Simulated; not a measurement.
# How the atoms of TaP vibrate

TaP (space group I4₁md, No. 109), a = 3.310 Å and c = 11.274 Å. The arrows show how the atoms move in three of the vibrations at the zone centre; half a period later all arrows turn round. Modes computed with PBEsol by linear response (a plane-wave cutoff of 420 eV and 22 × 22 × 22 k-points), at the computed lattice constants.

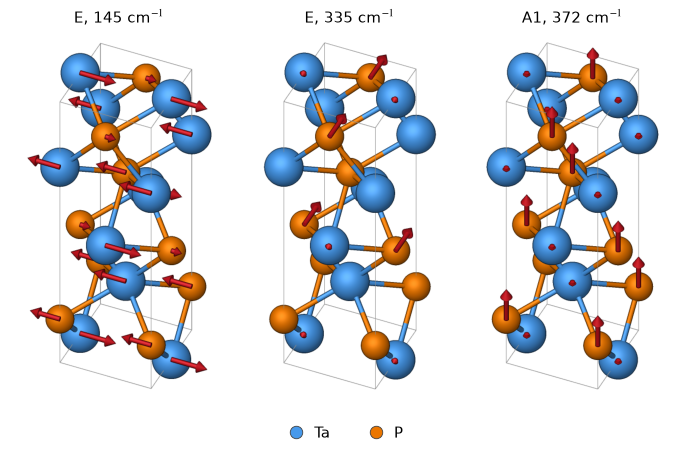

- The E mode at 145 cm⁻¹ is twofold, so the motion can also point elsewhere; in it Ta has 93 % of the kinetic energy.
- The E mode at 335 cm⁻¹ is twofold, so the motion can also point elsewhere; in it P has 86 % of the kinetic energy.
- The A1 mode at 372 cm⁻¹: P has 85 % of the kinetic energy.

Run time: 15 min on 4 threads of Intel Xeon at 2.70GHz, shared host (DFPT phonons, PBEsol, TaP, 4 atoms, k-mesh 22×22×22, cutoff 420 eV).
